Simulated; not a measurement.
# ZnCuF2: from a guess to a relaxed structure, part 2 of 4

Where does this trial cell of ZnCuF2 go when cell and atoms are let free?

DFT PBE, scalar-relativistic, plane waves, PAW. Earlier steps stand in the parts before.

## Step 3: Rough relaxation on the coarse mesh

input.yaml

```yaml
crystal:
  lattice:
    - [2.85058985, 0.0, 0.0]
    - [-1.42529492, 2.46868322, 0.0]
    - [0.0, 0.0, 5.85283395]
  atoms:
    - { symbol: Zn, position: [0.33333333, 0.66666667, 0.5] }
    - { symbol: Cu, position: [0.0, 0.0, 0.0], spin: 1.0 }
    - { symbol: F, position: [0.0, 0.0, 0.68794314] }
    - { symbol: F, position: [0.0, 0.0, 0.31205686] }
basis:
  ecutwfc: 420
kpoints:
  mp_grid: { grid: [6, 6, 4] }
hamiltonian:
  xc: pbe
scf:
  occupations: { method: gaussian, width: 0.1 }
  lower_state_search: "off"
output:
  forces: true
  stress: true
  eigenvalues: true
  populations: true
magnetization:
  spin_polarized: true
relax:
  adjacent_minimum: "off"
  f_tol: 0.04
  max_steps: 70
  cell: { stress_tol: 0.4 }
```

Started as:

```bash
dft run input.yaml --threads 1 --pin off --max-ram 2560MiB --backend cpu --events-out ev --progress --plain --runs-dir out
```

Output:

```text
Warning: RAYON_NUM_THREADS=1 ignored (pool sized by the plan → 1); use --threads N
Engine: dft, x86_64-unknown-linux-gnu
Pseudopotentials: kind: paw
Pseudopotential: Zn, paw, valence charge 12, recommended cutoff 420 eV (normal), Zn.paw
Pseudopotential: Cu, paw, valence charge 19, recommended cutoff 420 eV (normal), Cu.paw
Pseudopotential: F, paw, valence charge 7, recommended cutoff 420 eV (normal), F.paw
Functional definition: PBE
  parameter kappa = 0.804
  parameter beta = 0.06672455060314922
  exchange = pbe_x(kappa = kappa, mu = beta*pi^2/3)
  correlation = pbe_c(beta = beta)
Crystal: 4 atoms, lattice volume = 41.188 Å³
Basis set: ecut = 420 eV, 799 PW (Γ), exchange–correlation on 40×40×80 points (8 copies of the dense FFT grid, shifted against one another)
Bands: 28, of which v1, the nominal top of the filled ones, is band 23 counted from 1 (22 counted from 0)
Symmetry: 12 space group operations
Space group: P-6m2 (ITA 187), of the structure as read, at distance tolerance 3.5e-5 Å
Magnetic group: BNS 187.209 (UNI 1439), of the structure as read, at distance tolerance 3.5e-5 Å
k-points: 21 of 144 (time reversal used)
Non-local potential: Zn, projectors of the file, l = 0: 2, l = 1: 2, l = 2: 3, l = 3: 1
Non-local potential: Cu, projectors of the file, l = 0: 3, l = 1: 2, l = 2: 3, l = 3: 1
Non-local potential: F, projectors of the file, l = 0: 2, l = 1: 2, l = 2: 1
PAW form: soft (Blöchl's): semilocal exchange-correlation on the pseudo side does not see the compensation charge
PAW one-centre angular grid: Zn, 590 points (default); XC on 64 Gauss nodes
PAW one-centre angular grid: Cu, 590 points (default); XC on 64 Gauss nodes
PAW one-centre angular grid: F, 110 points (default); XC on 64 Gauss nodes
Initial density: superposition of atomic densities (chi_scale 0.1, normalization cell, long waves kept (reshape's long-wave potential 0.89 eV rms))
Starting moments: Σ|m| = 1 μB on 1 of 4 sites
Initial wavefunctions: pseudopotential atomic-orbital guess
Functional: x = pbe(κ = 0.804, μ = 0.2195149727645171), c = pbe(β = 0.06672455060314922)
SCF iter   1: F=—  HF=-11567.807519 eV  |F-HF|=—  |Δ(HF+E_count)|=         —  Δρ=1.96e-1 (↑1.16e-1 ↓1.96e-1)  dr2=3.88e1  dr2_m=1.98e0  M=0.190 μB ∫|m|=0.190 μB  β_m=0.30  ethr=3.10e-3  ⟨swp⟩=5.3  Hψ=4629  notcnv=0
preconditioner: auto → Kerker (q_TF=auto, 2.769 Å⁻¹)  [metal: Δε(μ)=0.076 eV  Ē_g=16.051 eV  σ=0.100 eV  W_gap=0.41  n_scr=22 (ndim 8)  ℏωp=35.2 eV  f_vac=0.001  D(μ)=1.69/eV (n_scr^D=10)]
spin=Collinear: Kerker preconditioning applied to the charge; magnetization (m = ρ↑ − ρ↓) channel mixes plain (no charge-response kernel on spin).
SCF iter   2: F=—  HF=-11561.484154 eV  |F-HF|=—  |Δ(HF+E_count)|=    6.32e0  Δρ=9.13e-2 (↑5.71e-2 ↓9.13e-2)  dr2=1.27e1  dr2_m=9.42e-1  M=0.140 μB ∫|m|=0.142 μB  β_m=0.30  ethr=3.10e-3  ⟨swp⟩=3.0  Hψ=2812  notcnv=0  defer=48
preconditioner: auto → Resta (q_TF=auto, 2.769 Å⁻¹)  ε∞=6.1  [insulator: Δε(μ)=0.125 eV  Ē_g=15.523 eV  σ=0.100 eV  W_gap=0.53  n_scr=22 (ndim 8)  ℏωp=35.2 eV  f_vac=0.002  D(μ)=1.39/eV (n_scr^D=4)  ε∞_Penn≈6.1]
spin=Collinear: Resta preconditioning applied to the charge; magnetization (m = ρ↑ − ρ↓) channel mixes plain (no charge-response kernel on spin).
SCF iter   3: F=—  HF=-11559.026499 eV  |F-HF|=—  |Δ(HF+E_count)|=    2.46e0  Δρ=4.44e-2 (↑4.38e-2 ↓4.44e-2)  dr2=4.14e0  dr2_m=4.50e-1  M=0.124 μB ∫|m|=0.134 μB  β_m=0.30  ethr=3.10e-3  ⟨swp⟩=2.8  Hψ=2389  notcnv=0  defer=43
SCF iter   4: F=—  HF=-11558.329190 eV  |F-HF|=—  |Δ(HF+E_count)|=   6.97e-1  Δρ=5.67e-2 (↑5.67e-2 ↓2.18e-2)  dr2=2.09e0  dr2_m=2.38e-1  M=0.026 μB ∫|m|=0.108 μB  β_m=0.30  ethr=3.10e-3  ⟨swp⟩=3.1  Hψ=2761  notcnv=0  defer=48
SCF iter   5: F=—  HF=-11558.008846 eV  |F-HF|=—  |Δ(HF+E_count)|=   3.20e-1  Δρ=2.34e-2 (↑2.34e-2 ↓1.60e-2)  dr2=7.50e-2  dr2_m=1.24e-1  M=0.058 μB ∫|m|=0.088 μB  β_m=0.30  ethr=3.10e-3  ⟨swp⟩=2.3  Hψ=1703  notcnv=0  defer=40
SCF iter   6: F=—  HF=-11558.012014 eV  |F-HF|=—  |Δ(HF+E_count)|=   3.17e-3  Δρ=2.84e-2 (↑2.84e-2 ↓6.72e-3)  dr2=3.09e-1  dr2_m=6.64e-2  M=0.050 μB ∫|m|=0.080 μB  β_m=0.30  ethr=1.67e-4  ⟨swp⟩=2.0  Hψ=2606  notcnv=0  defer=37
SCF iter   7: F=—  HF=-11557.986880 eV  |F-HF|=—  |Δ(HF+E_count)|=   2.51e-2  Δρ=1.82e-2 (↑1.82e-2 ↓4.64e-3)  dr2=1.16e-1  dr2_m=3.99e-2  M=0.038 μB ∫|m|=0.065 μB  β_m=0.30  ethr=1.67e-4  ⟨swp⟩=1.7  Hψ=1199  notcnv=0  defer=37
SCF iter   8: F=—  HF=-11557.976634 eV  |F-HF|=—  |Δ(HF+E_count)|=   1.02e-2  Δρ=1.28e-2 (↑4.60e-3 ↓1.28e-2)  dr2=2.23e-2  dr2_m=2.70e-2  M=0.026 μB ∫|m|=0.046 μB  β_m=0.30  ethr=1.67e-4  ⟨swp⟩=2.1  Hψ=1752  notcnv=0  defer=37
Mixer restart at iter 8: flushing history
spin-set hold released at iteration 8 (site moments contracting): the magnetisation degrees of freedom join the quasi-Newton model from the next iteration; the mixer history was flushed
SCF iter   9: F=—  HF=-11557.979650 eV  |F-HF|=—  |Δ(HF+E_count)|=   3.02e-3  Δρ=8.03e-3 (↑4.99e-3 ↓8.03e-3)  dr2=3.95e-3  dr2_m=1.55e-2  M=0.022 μB ∫|m|=0.039 μB  β_m=0.62  ethr=4.94e-5  ⟨swp⟩=1.6  Hψ=1562  notcnv=0  defer=36
SCF iter  10: F=—  HF=-11557.992339 eV  |F-HF|=—  |Δ(HF+E_count)|=   1.27e-2  Δρ=8.69e-3 (↑4.86e-3 ↓8.69e-3)  dr2=4.74e-2  dr2_m=1.47e-3  M=0.007 μB ∫|m|=0.015 μB  β_m=0.47  ethr=8.79e-6  ⟨swp⟩=2.0  Hψ=2229  notcnv=0  defer=36
SCF iter  11: F=—  HF=-11557.982653 eV  |F-HF|=—  |Δ(HF+E_count)|=   9.69e-3  Δρ=8.60e-4 (↑8.60e-4 ↓3.36e-4)  dr2=2.34e-4  dr2_m=6.43e-5  M=0.003 μB ∫|m|=0.008 μB  β_m=0.70  ethr=8.79e-6  ⟨swp⟩=2.0  Hψ=2387  notcnv=0  defer=36
SCF iter  12: F=—  HF=-11557.982904 eV  |F-HF|=—  |Δ(HF+E_count)|=   2.51e-4  Δρ=7.18e-4 (↑7.18e-4 ↓3.24e-4)  dr2=2.65e-4  dr2_m=2.16e-5  M=0.002 μB ∫|m|=0.004 μB  β_m=0.85  ethr=5.19e-7  ⟨swp⟩=2.0  Hψ=2039  notcnv=0  defer=36
SCF iter  13: F=—  HF=-11557.982952 eV  |F-HF|=—  |Δ(HF+E_count)|=   4.77e-5  Δρ=3.59e-4 (↑3.59e-4 ↓2.70e-4)  dr2=9.18e-5  dr2_m=1.76e-6  M=0.000 μB ∫|m|=0.001 μB  β_m=0.73  ethr=5.19e-7  ⟨swp⟩=2.0  Hψ=1705  notcnv=0  defer=36
SCF iter  14: F=—  HF=-11557.982818 eV  |F-HF|=—  |Δ(HF+E_count)|=   1.34e-4  Δρ=4.94e-5 (↑4.03e-5 ↓4.94e-5)  dr2=1.15e-6  dr2_m=2.45e-7  M=0.000 μB ∫|m|=0.000 μB  β_m=0.68  ethr=2.04e-7  ⟨swp⟩=2.0  Hψ=1835  notcnv=0  defer=36
SCF iter  15: F=—  HF=-11557.982819 eV  |F-HF|=—  |Δ(HF+E_count)|=   9.39e-7  Δρ=2.58e-5 (↑1.67e-5 ↓2.58e-5)  dr2=3.79e-7  dr2_m=5.45e-8  M=0.000 μB ∫|m|=0.000 μB  β_m=0.84  ethr=2.55e-9  ⟨swp⟩=2.0  Hψ=1875  notcnv=0  defer=36
iter 16 did not close the SCF: its close was put off for a magnetic moment that had not settled (scf_convergence_deferred on its scf_iter line)
SCF iter  16: F=-11557.982819 eV  HF=-11557.982819 eV  |F-HF|=3.31e-8  |Δ(HF+E_count)|=   1.42e-7  Δρ=8.06e-6 (↑8.06e-6 ↓5.59e-6)  dr2=3.80e-8  dr2_m=2.71e-9  M=0.000 μB ∫|m|=0.000 μB  β_m=0.74  ethr=2.22e-10  ⟨swp⟩=6.9  Hψ=5282  notcnv=0
iter 17 did not close the SCF: its close was put off for a magnetic moment that had not settled (scf_convergence_deferred on its scf_iter line)
SCF iter  17: F=-11557.982819 eV  HF=-11557.982819 eV  |F-HF|=6.58e-10  |Δ(HF+E_count)|=   6.85e-9  Δρ=1.79e-6 (↑1.45e-6 ↓1.79e-6)  dr2=2.30e-9  dr2_m=1.96e-10  M=0.000 μB ∫|m|=0.000 μB  β_m=0.87  ethr=8.44e-11  ⟨swp⟩=1.9  Hψ=3620  notcnv=0
SCF iter  18: F=-11557.982819 eV  HF=-11557.982819 eV  |F-HF|=8.55e-11  |Δ(HF+E_count)|=   1.50e-9  Δρ=4.75e-7 (↑3.87e-7 ↓4.75e-7)  dr2=2.11e-10  dr2_m=2.17e-11  M=0.000 μB ∫|m|=0.000 μB  ethr=5.10e-12  ⟨swp⟩=1.1  Hψ=3169  notcnv=0
WARN: the starting moments were not kept: the SCF closed with an absolute magnetisation of 7.3e-6 μB, where they sum to 1 μB in size (1 site). That is at most 0.1 of that sum. Measured as dr2_m measures the in/out step, that magnetisation stands 6.9e-12 eV from none, at or under the dr2_threshold of 1.0e-7 eV: it is no larger than a step whose dr2_m would equal this threshold. The system may hold no moment; this SCF shows only that its start led to no more than that. To try another start: raise the starting moments (crystal.atoms[].spin, magnetization.per_species, magnetization.initial_magnetization, or on a non-collinear deck that types none of these the spinor_matrix: blocks that start its atoms; where the total moment is fixed, keep their sum and leave initial_magnetization as it is; typed ones take the place of any that the run laid by itself, positive ones on a crystal's lanthanoids without a Hubbard term where scf.initial_density.shell_occupations: [] is typed) or, if the notice of its spin-set hold's release reads "site moments contracting" or "site moments show no strong build", lengthen the hold (scf.mixing.spin_hold: { on: { confirm: 4 } }). Each may lead to a state that holds a moment. A second SCF, from the converged charge density, with the starting moments and any scf.initial_density.shell_occupations laid on it anew, would have followed, and was not run: the deck does not ask for one (magnetization.retry_lost_moments is false, the default). To let it run, set magnetization.retry_lost_moments: true and run the deck again, where that key's refused combinations let it; where memory then withholds it, that run's warning says so.
SCF 1 converged in 18 iterations: F = -11557.982819 eV  dr2 = 2.11e-10
relax step   1: F+E_penalty+E_count = -11557.98281916 eV  Δ(F+E_penalty+E_count) = +0.000e0 eV  max|allowed force component| = 6.539e-1 eV/Å  Δτ_max = 0.0000 Å  P = +48.405 GPa  Ω = 41.188 Å³  (18 SCF iters, dr2 threshold 1.00e-7 eV, accepted)
[... from here on, the SCF cycles and remarks between the steps are left out, and one step in 2 is shown ...]
relax step   2: F+E_penalty+E_count = -11559.06567571 eV  Δ(F+E_penalty+E_count) = -1.083e0 eV  max|allowed force component| = 3.178e-1 eV/Å  Δτ_max = 0.0154 Å  P = +23.392 GPa  Ω = 45.545 Å³  energy of the carried Pulay correction = -1.822e-2 eV  (11 SCF iters, dr2 threshold 4.00e-7 eV, accepted)
relax step   4: F+E_penalty+E_count = -11559.60682010 eV  Δ(F+E_penalty+E_count) = -8.894e-2 eV  max|allowed force component| = 1.865e-2 eV/Å  Δτ_max = 0.0205 Å  P = +0.778 GPa  Ω = 50.847 Å³  energy of the carried Pulay correction = -3.807e-2 eV  (11 SCF iters, dr2 threshold 4.00e-7 eV, accepted)
relax step   6: F+E_penalty+E_count = -11559.78794333 eV  Δ(F+E_penalty+E_count) = -1.795e-1 eV  max|allowed force component| = 6.036e-2 eV/Å  Δτ_max = 0.0000 Å  P = +4.943 GPa  Ω = 50.914 Å³  stress off target by 8.66e0 GPa  SCF on the basis re-selected at this cell (its energy is not comparable with the rows above)  (10 SCF iters)
relax step   8: F+E_penalty+E_count = -11559.84248797 eV  Δ(F+E_penalty+E_count) = -1.839e-2 eV  max|allowed force component| = 1.736e-1 eV/Å  Δτ_max = 0.0285 Å  P = -0.618 GPa  Ω = 54.200 Å³  energy of the carried Pulay correction = -1.513e-2 eV  (11 SCF iters, dr2 threshold 4.00e-7 eV, accepted)
relax step  10: F+E_penalty+E_count = -11559.90048573 eV  Δ(F+E_penalty+E_count) = -4.844e-2 eV  max|allowed force component| = 2.785e-1 eV/Å  Δτ_max = 0.0556 Å  P = +0.495 GPa  Ω = 52.965 Å³  energy of the carried Pulay correction = -8.216e-3 eV  (13 SCF iters, dr2 threshold 4.00e-7 eV, accepted)
relax step  12: F+E_penalty+E_count = -11559.90790348 eV  Δ(F+E_penalty+E_count) = +1.641e-2 eV  max|allowed force component| = 2.150e-1 eV/Å  Δτ_max = 0.0620 Å  P = -0.343 GPa  Ω = 56.030 Å³  energy of the carried Pulay correction = -2.694e-2 eV  (13 SCF iters, dr2 threshold 4.00e-7 eV, rejected (line search))
relax step  14: F+E_penalty+E_count = -11559.92674363 eV  Δ(F+E_penalty+E_count) = +2.177e-3 eV  max|allowed force component| = 1.668e-2 eV/Å  Δτ_max = 0.0120 Å  P = -0.228 GPa  Ω = 55.213 Å³  energy of the carried Pulay correction = -2.111e-2 eV  (12 SCF iters, dr2 threshold 1.23e-7 eV, accepted)
relax step  16: F+E_penalty+E_count = -11559.99873680 eV  Δ(F+E_penalty+E_count) = -7.087e-2 eV  max|allowed force component| = 2.096e-3 eV/Å  Δτ_max = 0.0000 Å  P = +1.307 GPa  Ω = 55.067 Å³  stress off target by 3.79e0 GPa  SCF on the basis re-selected at this cell (its energy is not comparable with the rows above)  (10 SCF iters)
relax step  18: F+E_penalty+E_count = -11560.03942947 eV  Δ(F+E_penalty+E_count) = -1.346e-2 eV  max|allowed force component| = 9.827e-2 eV/Å  Δτ_max = 0.0384 Å  P = +0.838 GPa  Ω = 57.740 Å³  energy of the carried Pulay correction = -1.181e-2 eV  (14 SCF iters, dr2 threshold 4.00e-7 eV, accepted)
relax step  20: F+E_penalty+E_count = -11560.03750835 eV  Δ(F+E_penalty+E_count) = -4.546e-3 eV  max|allowed force component| = 2.175e-3 eV/Å  Δτ_max = 0.0031 Å  P = +0.025 GPa  Ω = 58.702 Å³  energy of the carried Pulay correction = -1.715e-2 eV  (10 SCF iters, dr2 threshold 4.00e-7 eV, accepted)
relax step  22: F+E_penalty+E_count = -11560.07491215 eV  Δ(F+E_penalty+E_count) = -5.052e-3 eV  max|allowed force component| = 1.478e-2 eV/Å  Δτ_max = 0.0216 Å  P = +0.185 GPa  Ω = 60.080 Å³  energy of the carried Pulay correction = -5.187e-3 eV  (13 SCF iters, dr2 threshold 4.00e-7 eV, accepted)
relax step  24: F+E_penalty+E_count = -11560.08780223 eV  Δ(F+E_penalty+E_count) = -1.580e-2 eV  max|allowed force component| = 1.321e-2 eV/Å  Δτ_max = 0.0000 Å  P = +0.084 GPa  Ω = 61.420 Å³  stress off target by 4.76e-1 GPa  SCF on the basis re-selected at this cell (its energy is not comparable with the rows above)  (9 SCF iters)
relax step  26: F+E_penalty+E_count = -11560.08505611 eV  Δ(F+E_penalty+E_count) = +2.047e-3 eV  max|allowed force component| = 3.033e-3 eV/Å  Δτ_max = 0.0081 Å  P = +0.030 GPa  Ω = 63.165 Å³  energy of the carried Pulay correction = -6.315e-3 eV  (15 SCF iters, accepted)
relax step  27: F+E_penalty+E_count = -11560.09292604 eV  Δ(F+E_penalty+E_count) = -7.870e-3 eV  max|allowed force component| = 3.514e-3 eV/Å  Δτ_max = 0.0000 Å  P = +0.103 GPa  Ω = 63.165 Å³  stress off target by 2.94e-1 GPa  SCF on the basis re-selected at this cell (its energy is not comparable with the rows above)  (8 SCF iters)
[... 1 line left out ...]
SCF converged after 8 iterations
Magnetization: 0.0000 μB (22.5000 up, 22.5000 down)
Absolute magnetization: 0.0000 μB (∫|ρ↑−ρ↓|, with the PAW one-centre terms)
Spin contamination: 0.0000 ħ² per cell (⟨S²⟩ above its minimum at these occupations)
Per-site moments (μB) at R_I (Å): [(5.904198313179651e-9, 0.8493517635473998), (4.851117117719242e-6, 1.1802356843927178), (5.5825994033263584e-8, 0.8493517635473998), (5.582599419620906e-8, 0.8493517635474002)]
Free energy (F): -11560.092926 eV
Harris-Foulkes:  -11560.092926 eV  (|F-HF|=2.51e-10)
Internal energy: -11560.083079 eV  (E = F + TS)
E sigma→0 (E₀):  -11560.088002 eV
Entropy (-TS):   -0.009847 eV (-2.462 meV/atom)
Fermi energy:    5.334679 eV
--- Per-component energies (eV) ---
  E_band       = -638.033383
  E_kinetic    = 841.659619
  E_local      = -8981.564715  (includes V_loc(G=0)·N_el)
  E_nonlocal   = 1169.474930
  E_hartree    = 3854.035151
  E_xc         = -380.749370
  E_vxc        = -364.690532  (∫ρ·V_xc dr)
  E_paw        = -3908.568326  (= ΣΔE_a)
  E_vpaw       = -1010.983574  (= ΣTr[D̂ρ^β])
  E_aug_tail   = 0.004004  (compensation charges beyond the density's cutoff)
  E_ewald      = -4154.374371
  E_smearing   = -0.009847  (= −TS)
  E_closure    = -0.000000  (closes the sum)
  Σ components = -11560.092926   (vs F -11560.092926, Δ=0.00e0)
--- Forces (eV/Å), atoms counted from 1 ---
  atom   1  Zn    -0.00000000    -0.00000000     0.00000000
  atom   2  Cu     0.00000000    -0.00000000     0.00000000
  atom   3  F      0.00000000     0.00000000     0.00351397
  atom   4  F      0.00000000     0.00000000    -0.00351397
  max |Σ_I F_I| component: 1.19e-18 eV/Å
--- Stress (GPa, compression-positive) ---
        0.006723       0.000000       0.000000
        0.000000       0.006723       0.000000
        0.000000       0.000000       0.294475
  P = ⅓ Tr σ = 0.1026 GPa (1.026 kbar)
--- Band table (eV; the first three rows and the last of 42) ---
[... 4 lines left out ...]
--- Relaxed structure (22 steps of the walk, 21 accepted, 5 SCFs on fresh bases) ---
  F+E_penalty+E_count = -11560.09292604 eV   max|allowed force component| = 3.514e-3 eV/Å   (the final SCF, on the basis selected at the relaxed cell)
  cell:  # Å, volume = 63.1652 Å³
    - [2.861177416709619, -2.89747318356626e-9, 0.0]
    - [-1.430588705845524, 2.4778523290536016, 0.0]
    - [0.0, 0.0, 8.90959423994568]
  atoms:
    - { symbol: Zn, position: [0.33333333333333315, 0.6666666666666666, 0.5] }
    - { symbol: Cu, position: [-8.326672674348915e-17, 4.85722573273506e-17, 2.593415522201354e-19] }
    - { symbol: F, position: [-8.326672674348915e-17, 4.85722573273506e-17, 0.6379596172457767] }
    - { symbol: F, position: [-8.326672674348915e-17, 4.85722573273506e-17, 0.36204038275422323] }
--- Löwdin populations: 4 sites ---
  site symbol       q [e]    m [muB]
     0     Zn     10.5361     0.0000
     1     Cu     18.9001     0.0000
     2      F      7.6690     0.0000
     3      F      7.6690     0.0000
  spilling = 0.005019 (of n_electrons = 45.000000)
```

Wall time 7.9 min (1 thread of Intel Xeon at 2.50GHz (Skylake/Cascade Lake), shared host); peak memory 0.39 GiB.

The steps of the relaxation:

| step | E - E(step 1) (eV/cell) | largest force component (eV/Å) | pressure (GPa) | volume (Å³) |
| --- | --- | --- | --- | --- |
| 1 | 0.0000 | 0.6539 | 48.40 | 41.19 |
| 2 | -1.0829 | 0.3178 | 23.39 | 45.54 |
| 3 | -1.5351 | 0.1035 | 8.09 | 49.15 |
| 4 | -1.6240 | 0.0186 | 0.78 | 50.85 |
| 5 | -1.6257 | 0.0361 | -0.01 | 50.91 |
| 6 | -1.8051 | 0.0604 | 4.94 | 50.91 |
| 7 | -1.8413 | 0.1299 | -0.13 | 54.03 |
| 8 | -1.8597 | 0.1736 | -0.62 | 54.20 |
| 9 | -1.8692 | 0.2176 | -0.56 | 53.91 |
| 10 | -1.9177 | 0.2785 | 0.50 | 52.96 |
| 11 | -1.9415 | 0.1278 | -0.27 | 54.73 |
| 12 | -1.9251 | 0.2150 | -0.34 | 56.03 |
| 13 | -1.9461 | 0.0444 | 0.14 | 54.76 |
| 14 | -1.9439 | 0.0167 | -0.23 | 55.21 |
| 15 | -1.9451 | 0.0002 | 0.00 | 55.07 |
| 16 | -2.0159 | 0.0021 | 1.31 | 55.07 |
| 17 | -2.0431 | 0.0252 | 0.74 | 56.28 |
| 18 | -2.0566 | 0.0983 | 0.84 | 57.74 |
| 19 | -2.0501 | 0.1462 | -0.76 | 59.11 |
| 20 | -2.0547 | 0.0022 | 0.03 | 58.70 |
| 21 | -2.0870 | 0.0114 | 0.48 | 58.70 |
| 22 | -2.0921 | 0.0148 | 0.18 | 60.08 |
| 23 | -2.0892 | 0.0164 | -0.08 | 61.42 |
| 24 | -2.1050 | 0.0132 | 0.08 | 61.42 |
| 25 | -2.1043 | 0.0242 | 0.17 | 62.51 |
| 26 | -2.1022 | 0.0030 | 0.03 | 63.17 |
| 27 | -2.1101 | 0.0035 | 0.10 | 63.17 |

Step 1 is the start. Steps 6, 16, 21, 24, 27 each repeat the geometry before them on a plane-wave basis chosen anew, so the energy can jump there without any move. Step 12 was tried and not accepted. The walk judges its steps with a correction for the finite basis (Pulay term) that this column leaves out, so accepted steps can climb here and lower ones be refused.

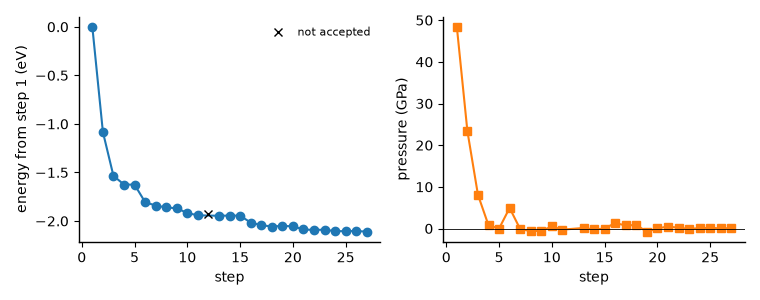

Energy and pressure along the relaxation.

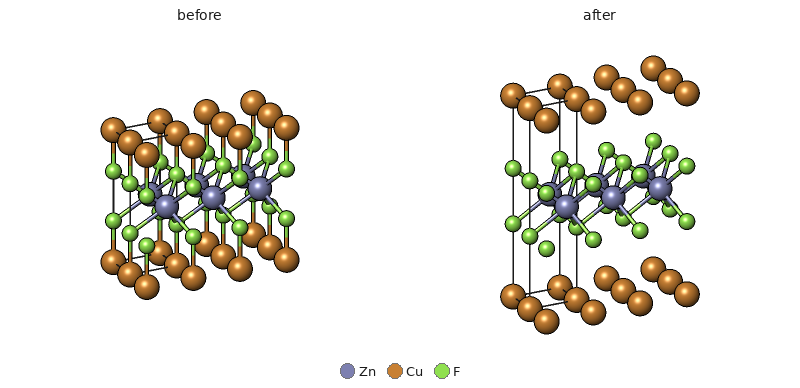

Before and after, at one scale.

|  | before | after | change |
| --- | --- | --- | --- |
| a (Å) | 2.851 | 2.861 | +0.4 % |
| b (Å) | 2.851 | 2.861 | +0.4 % |
| c (Å) | 5.853 | 8.910 | +52.2 % |
| volume (Å³/atom) | 10.30 | 15.79 | +53.4 % |
| shortest distance (Å) | 1.826 | 2.059 | +12.7 % |
| space group (0.01 Å) | P-6m2 | P-6m2 | same |

The end holds layers, chains or molecules that no bond joins, and this functional has no dispersion term, so the space between them comes out too large.

Forces and stress were held to the start's 12 operations: a distortion of lower symmetry was not tested.

Per atom:

```csv
atom,Löwdin electrons
Zn1,10.54
Cu2,18.90
F3,7.67
F4,7.67
```

The Löwdin counts miss 0.23 of the 45 electrons, which the atomic orbitals do not span, so they are no charges.

(Continued in part 3 of 4.)
